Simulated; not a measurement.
## B2O3 (P3_121): band gap by G0W0 on LDA

Wanted: the gap of B2O3 (P3_121) with a many-body correction, and the time that it takes.

Main program and level: unnamed code; LDA, then G0W0 on it, plane waves, PAW.

## 1. The structure

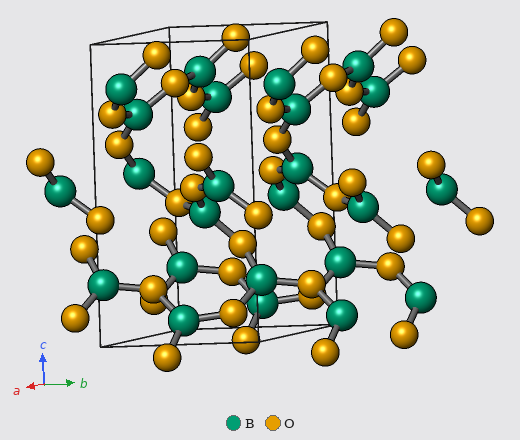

The cell as given, slightly off an axis (boron teal, oxygen orange). 2×2×1 cells are drawn. Some periodic images of atoms are drawn too.

The cell and positions come from the Crystallography Open Database and are kept as given unless a step says otherwise.

The logs state that the PAW files were generated under PBE.

## 2. The LDA band structure

Levels along a band path and on the mesh show where this functional puts the band edges.

This step: DFT, LDA, plane waves, PAW; PAW set soft_1.

The input, input.yaml:

```yaml
crystal:
  lattice:
    - [4.3358, 0.0, 0.0]
    - [-2.1679, 3.7549129457, 0.0]
    - [0.0, 0.0, 8.3397]
  atoms:
    - { symbol: B, position: [0.3954, 0.2299, 0.2244] }
    - { symbol: B, position: [0.7701, 0.1655, 0.5577333333] }
    - { symbol: B, position: [0.8345, 0.6046, 0.8910666667] }
    - { symbol: B, position: [0.2299, 0.3954, 0.7756] }
    - { symbol: B, position: [0.1655, 0.7701, 0.4422666667] }
    - { symbol: B, position: [0.6046, 0.8345, 0.1089333333] }
    - { symbol: O, position: [0.6009, 0.1477, 0.1282] }
    - { symbol: O, position: [0.8523, 0.4532, 0.4615333333] }
    - { symbol: O, position: [0.5468, 0.3991, 0.7948666667] }
    - { symbol: O, position: [0.1477, 0.6009, 0.8718] }
    - { symbol: O, position: [0.4532, 0.8523, 0.5384666667] }
    - { symbol: O, position: [0.3991, 0.5468, 0.2051333333] }
    - { symbol: O, position: [0.1607, 0.0, 0.3333333333] }
    - { symbol: O, position: [0.0, 0.1607, 0.6666666667] }
    - { symbol: O, position: [0.8393, 0.8393, 0.0] }
kpoints:
  mp_grid: { grid: [6, 6, 4] }
  band_path:
    path:
      - [[0.0, 0.0, 0.0], [0.5, 0.0, 0.0], [0.33333333, 0.33333333, 0.0], [0.0, 0.0, 0.0], [0.0, 0.0, 0.5], [0.5, 0.0, 0.5], [0.33333333, 0.33333333, 0.5], [0.0, 0.0, 0.5]]
      - [[0.5, 0.0, 0.5], [0.5, 0.0, 0.0]]
      - [[0.33333333, 0.33333333, 0.5], [0.33333333, 0.33333333, 0.0]]
    npoints: 10
hamiltonian:
  xc: lda
  pseudopotentials: { kind: paw, paw: { folder: soft_1 }, xc_functional: pbe }
scf:
  occupations: { method: fermi_dirac, width: 0.02 }
  n_extra_bands: 9
output:
  eigenvalues: true
  write_density: true
  write_potential: true
  elf: true
  volumetric_format: npy
```

Started as:

```bash
dft run input.yaml --threads 3 --pin off --max-ram 92160MiB --backend cuda --events-out ev --progress --plain --runs-dir out --devices 1 --max-vram 13GiB
```

Numbers of over 12 decimals in the logs are rounded to 6 here.

The program printed:

```text
scf.n_extra_bands = 9 over 36 filled bands (N_el = 72.0): the run solves 45 bands
GPUs: using 1 of 1 available (devices: 1).
Engine: dft, x86_64-unknown-linux-gnu
Pseudopotentials: kind: paw
Pseudopotential: B, paw, valence charge 3, recommended cutoff 420 eV (normal), soft_1/B.paw
Pseudopotential: O, paw, valence charge 6, recommended cutoff 420 eV (normal), soft_1/O.paw
Functional definition: SPW92
  exchange = slater_x
  correlation = pw_c
device memory: the entry about to start is reckoned to put 2.3 GiB on a device that reports 50.2 GiB free (of which the cap on the GPU budget leaves the run 13.0 GiB)
GPU FFT provider: cuFFT
GPU libraries: cuBLAS 13.8.2, cuFFT 12.4.0, cuSOLVER 12.3.4
Crystal: 15 atoms, lattice volume = 135.775 Å³
Basis set: ecut = 420 eV, 2685 PW (Γ)
Bands: 45, of which v1, the nominal top of the filled ones, is band 36 counted from 1 (35 counted from 0)
Symmetry: 6 space group operations
Space group: P3121 (ITA 152), of the structure as read, at distance tolerance 5.1e-5 Å
k-points: 24 of 144 (time reversal used)
Non-local potential: B, projectors of the file, l = 0: 2, l = 1: 2, l = 2: 1
Non-local potential: O, projectors of the file, l = 0: 2, l = 1: 2, l = 2: 1
PAW form: soft (Blöchl's): semilocal exchange-correlation on the pseudo side does not see the compensation charge
PAW frozen core: B, regenerated for the run's functional, and the local potential with it (the file was generated under x = pbe(κ = 0.804, μ = 0.219515), c = pbe(β = 0.066725))
PAW frozen core: O, regenerated for the run's functional, and the local potential with it (the file was generated under x = pbe(κ = 0.804, μ = 0.219515), c = pbe(β = 0.066725))
PAW one-centre angular grid: B, 110 points (default); XC on 64 Gauss nodes
PAW one-centre angular grid: O, 110 points (default); XC on 64 Gauss nodes
Initial density: superposition of atomic densities (chi_scale 0.1, normalization cell, long waves kept (reshape's long-wave potential 0.01 eV rms))
Initial wavefunctions: pseudopotential atomic-orbital guess
GPU buffer pool allocated for 54000 grid points (all kernels)
GPU transforms: local potential and band sums: pruned to the plane-wave sphere, on 30×30×60
Functional: x = slater, c = lda
SCF iter   1: F=—  HF=-5915.667498 eV  |F-HF|=—  |Δ(HF+E_count)|=         —  Δρ=1.29e-1  dr2=1.81e1  ethr=3.10e-3  ⟨swp⟩=9.2  Hψ=5295  notcnv=0
preconditioner: auto → Resta (q_TF=auto, 2.455 Å⁻¹)  ε∞=3.5  [insulator: Δε(μ)=7.498 eV  Ē_g=17.106 eV  σ=0.020 eV  W_gap=1.00  n_scr=36 (ndim 8)  ℏωp=27.0 eV  f_vac=0.000  D(μ)=0.00/eV (n_scr^D=0)  ε∞_Penn≈3.5]
SCF iter   2: F=—  HF=-5910.603332 eV  |F-HF|=—  |Δ(HF+E_count)|=    5.06e0  Δρ=4.81e-2  dr2=1.87e0  ethr=3.10e-3  ⟨swp⟩=3.0  Hψ=2403  notcnv=0  defer=72
SCF iter   3: F=—  HF=-5910.040717 eV  |F-HF|=—  |Δ(HF+E_count)|=   5.63e-1  Δρ=2.03e-2  dr2=4.33e-1  ethr=2.60e-3  ⟨swp⟩=2.6  Hψ=1177  notcnv=0  defer=72
SCF iter   4: F=—  HF=-5909.899179 eV  |F-HF|=—  |Δ(HF+E_count)|=   1.42e-1  Δρ=3.23e-3  dr2=6.69e-3  ethr=6.01e-4  ⟨swp⟩=3.0  Hψ=2162  notcnv=0  defer=72
SCF iter   5: F=—  HF=-5909.900954 eV  |F-HF|=—  |Δ(HF+E_count)|=   1.77e-3  Δρ=9.56e-4  dr2=9.40e-4  ethr=9.29e-6  ⟨swp⟩=2.5  Hψ=2015  notcnv=0  defer=72
SCF iter   6: F=—  HF=-5909.900828 eV  |F-HF|=—  |Δ(HF+E_count)|=   1.25e-4  Δρ=3.64e-4  dr2=1.24e-4  ethr=1.31e-6  ⟨swp⟩=2.0  Hψ=1765  notcnv=0  defer=72
SCF iter   7: F=—  HF=-5909.900676 eV  |F-HF|=—  |Δ(HF+E_count)|=   1.53e-4  Δρ=6.37e-5  dr2=3.33e-6  ethr=1.72e-7  ⟨swp⟩=2.0  Hψ=1842  notcnv=0  defer=72
SCF iter   8: F=—  HF=-5909.900772 eV  |F-HF|=—  |Δ(HF+E_count)|=   9.64e-5  Δρ=1.09e-5  dr2=1.45e-7  ethr=4.63e-9  ⟨swp⟩=2.0  Hψ=1653  notcnv=0  defer=72
SCF iter   9: F=-5909.900772 eV  HF=-5909.900772 eV  |F-HF|=4.13e-9  |Δ(HF+E_count)|=   3.49e-8  Δρ=2.71e-6  dr2=7.08e-9  ethr=1.39e-10  ⟨swp⟩=12.5  Hψ=4092  notcnv=0
SCF 1 converged in 9 iterations: F = -5909.900772 eV  dr2 = 7.08e-9
  greatest PAW one-centre occupation: 0.857 electrons in one spin orbital (limit 2), on the O atom at site 12 (counted from 0), in its partial waves of l = 0
device memory: the entry about to start is reckoned to put 2.6 GiB on a device that reports 49.6 GiB free (of which the cap on the GPU budget leaves the run 13.0 GiB)
NSCF: frozen V_eff on 93 k-points
SCF converged after 9 iterations
Free energy (F): -5909.900772 eV
Harris-Foulkes:  -5909.900772 eV  (|F-HF|=4.13e-9)
Internal energy: -5909.900772 eV  (E = F + TS)
E sigma→0 (E₀):  -5909.900772 eV
Fermi energy:    5.537651 eV
--- Per-component energies (eV) ---
  E_band       = -335.451105
  E_kinetic    = 1818.282186
  E_local      = -4042.353596  (includes V_loc(G=0)·N_el)
  E_nonlocal   = 548.763512
  E_hartree    = 1402.793021
  E_xc         = -819.795716
  E_vxc        = -1033.232971  (∫ρ·V_xc dr)
  E_paw        = -1810.374741  (= ΣΔE_a)
  E_vpaw       = -432.508757  (= ΣTr[D̂ρ^β])
  E_aug_tail   = 0.007437  (compensation charges beyond the density's cutoff)
  E_ewald      = -3008.370174
  E_core_change = 1.147299  (= ΣΔE_core)
  E_smearing   = -0.000000  (= −TS)
  E_closure    = -0.000000  (closes the sum)
  Σ components = -5909.900772   (vs F -5909.900772, Δ=0.00e0)
--- Band table (eV; the first three rows and the last of 24) ---
  k-point 0: bands = [... 32 lower, 1.9017, 1.9017, 1.9920, 2.0630, 8.7965, 9.0088, 9.0088, 9.6840, ... 5 higher]
  k-point 1: bands = [... 32 lower, 1.7827, 1.9550, 2.0591, 2.0631, 8.7441, 8.7478, 9.3241, 9.9460, ... 5 higher]
  k-point 2: bands = [... 32 lower, 1.8039, 1.8039, 2.1178, 2.1178, 8.6749, 8.6749, 9.4694, 10.6361, ... 5 higher]
  k-point 23: bands = [... 32 lower, 1.9578, 1.9871, 2.2742, 2.2742, 9.3718, 10.3267, 10.3267, 11.4324, ... 5 higher]
```

Elapsed: 12 s, on 1 × NVIDIA H100 80GB HBM3 (shared by 6 runs) with 3 threads of AMD EPYC 7R13 (Zen 3), shared host; peak memory 0.93 GiB; 7.2 s of CPU time.

The column dr2 measures how far the density is from self-consistency, as an energy; F and HF (Harris–Foulkes) agree once it is small.

Numbers from this step:

| Quantity | Value |
| --- | --- |
| filled bands | 36 |
| gap | 6.322 eV |
| valence top at | k = (0.233, 0.233, 0.500) |
| conduction bottom at | k = (0.000, 0.000, 0.450) |
| least direct gap | 6.554 eV |

Over mesh and path the gap is 6.322 eV, from k = (0.233, 0.233, 0.500) to k = (0.000, 0.000, 0.450). The least direct gap found is 6.554 eV, at k = (0.000, 0.000, 0.450). On the 6×6×4 mesh alone the same run gives 6.330 eV, so that mesh misses an edge of LDA: 6.330 − 6.322 = +0.008 eV.

Electronic bands along the path, in eV, zero at the top of the highest nominally filled band:

```csv
point,band 33,band 34,band 35,band 36,band 37,band 38,band 39,band 40
Γ,-0.45,-0.45,-0.36,-0.29,6.44,6.66,6.66,7.33
M,-0.20,-0.19,-0.14,-0.05,6.74,7.80,8.25,8.72
K,-0.40,-0.14,-0.10,-0.10,7.32,7.32,8.53,8.60
Γ,-0.45,-0.45,-0.36,-0.29,6.44,6.66,6.66,7.33
A,-0.55,-0.55,-0.23,-0.23,6.32,6.32,7.12,8.28
L,-0.21,-0.13,-0.08,-0.06,6.69,7.84,8.46,8.55
H,-0.39,-0.37,-0.08,-0.08,7.02,7.97,7.97,9.08
A,-0.55,-0.55,-0.23,-0.23,6.32,6.32,7.12,8.28
jump to L,-0.21,-0.13,-0.08,-0.06,6.69,7.84,8.46,8.55
M,-0.20,-0.19,-0.14,-0.05,6.74,7.80,8.25,8.72
jump to H,-0.39,-0.37,-0.08,-0.08,7.02,7.97,7.97,9.08
K,-0.40,-0.14,-0.10,-0.10,7.32,7.32,8.53,8.60
```

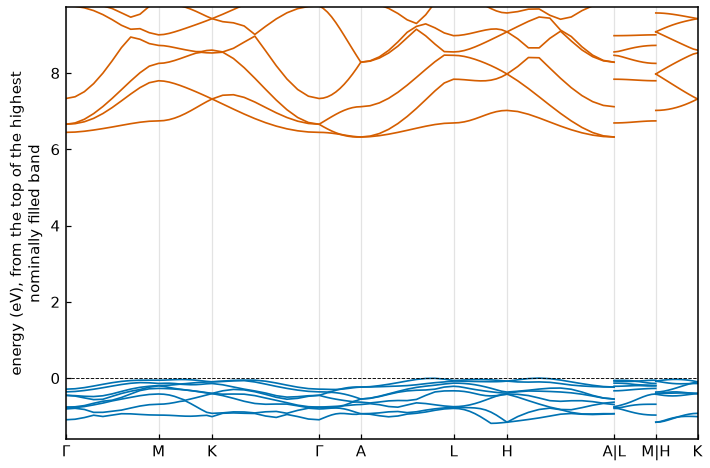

Electronic bands along the path; lines of filled and empty bands in two colours.

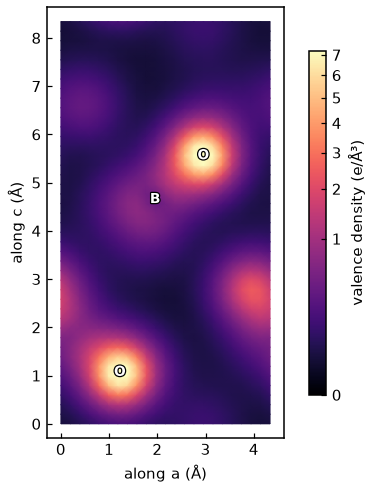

Valence density in the ac plane at fractional y = 0.148, with atoms of B and O within 0.2 Å of it. It is the smooth field of the valence electrons, not physical close to the nuclei. The map starts off the cell's origin, so that atoms lie inside it. The colour scale is stretched toward low values.

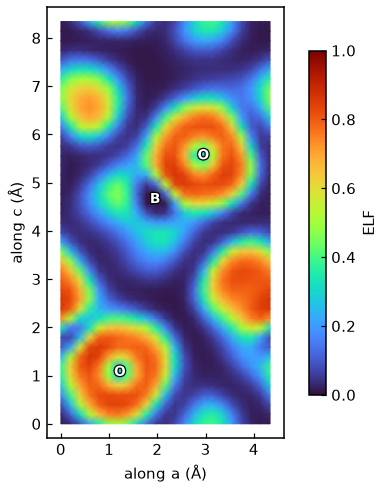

ELF in the ac plane at fractional y = 0.148, with atoms of B and O within 0.2 Å of it. It is the smooth field of the valence electrons, not physical close to the nuclei. The map starts off the cell's origin, so that atoms lie inside it.

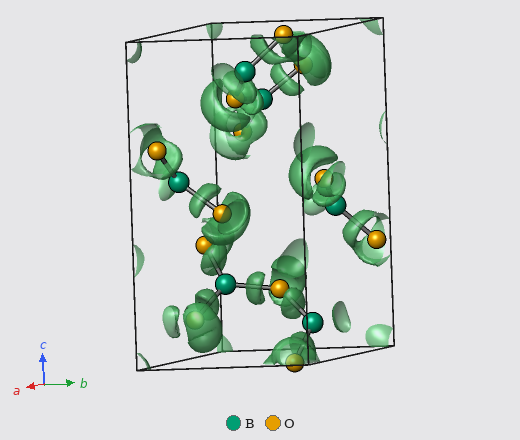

Surface of ELF = 0.81.

(Part 1 of 2 ends here.)

[Paths, hosts, dates, memory and timing lines, banners, echoed tables and standing remarks are left out of the program output.]

[Logs are printed without paths, hosts, clocks, repeated set-up lines and the standing remarks that a program may print on its own settings, such as how far it seeks lower states.]

[Runs of the session that timed out or met a known fault of the program may be left out.]

[Cells called generated may have been cut or substituted from an entry of the Crystallography Open Database or the Materials Project.]

[Hosts, paths, dates, database ids (printed as entryN), source tags and the programs' standing remarks are cut or masked in the printed files.]

[Where an RPA ε∞ is given, it is that of the G0W0 mesh and is not shown converged in it. Names of k-points follow the symmetry that the program found, which can be lower than the space group named. Band edges on a path are those of the sampled points; other points can move an edge, and change direct to indirect where valleys lie close.]

[Hybrid gaps are those of their k-mesh and are not shown converged in it.]
